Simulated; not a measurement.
# ε₂ of MoSe₂ by LDA, r²SCAN and PBE

MoSe₂ in the hexagonal space group P6₃/mmc, a = 3.288 Å and c = 12.900 Å. The same cell was run with LDA, r²SCAN and PBE on 9 × 9 × 2 k-points with the bands interpolated in between, from independent transitions between the bands. The plot shows ε₂ for a field along the optic axis.

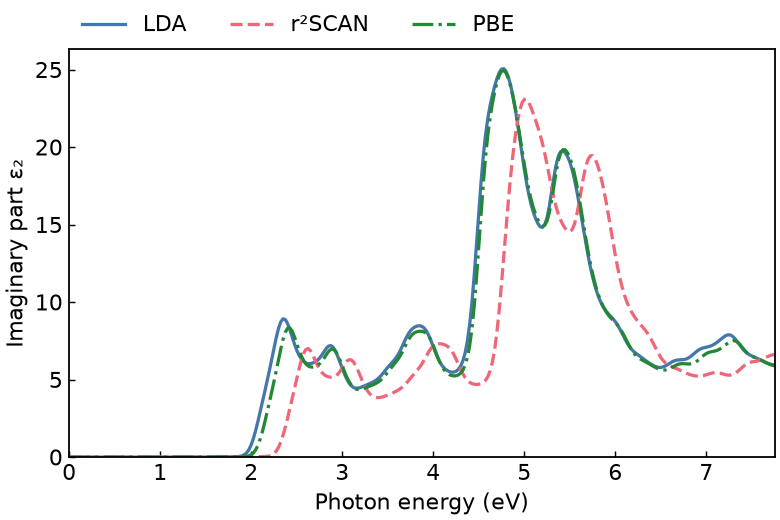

| functional | smallest vertical gap (eV) | ε∞, field along the optic axis |
| --- | --- | --- |
| LDA | 1.37 | 10.84 |
| r²SCAN | 1.48 | 9.60 |
| PBE | 1.38 | 10.53 |

r²SCAN opens the widest vertical gap, 1.48 eV, 0.11 eV more than LDA, and has the lowest ε∞. Local fields are left out. With LDA the smallest gap of all, 0.83 eV, is indirect; the weak absorption that sets in there needs phonons and is missing here. All of these functionals as a rule give too small a gap.

Values given without a source come from calculations.

Run times and hardware (SCF, optical response and bands, MoSe2, 6 atoms, k-mesh 8×8×2, dense mesh 9×9×2), all on 4 threads of Intel Xeon Platinum 8488C (Sapphire Rapids), shared host:

| level | cutoff | wall time |
| --- | --- | --- |
| LDA | 420 eV | 60 s |
| r2SCAN | 500 eV | 75 s |
| PBE | 420 eV | 59 s |
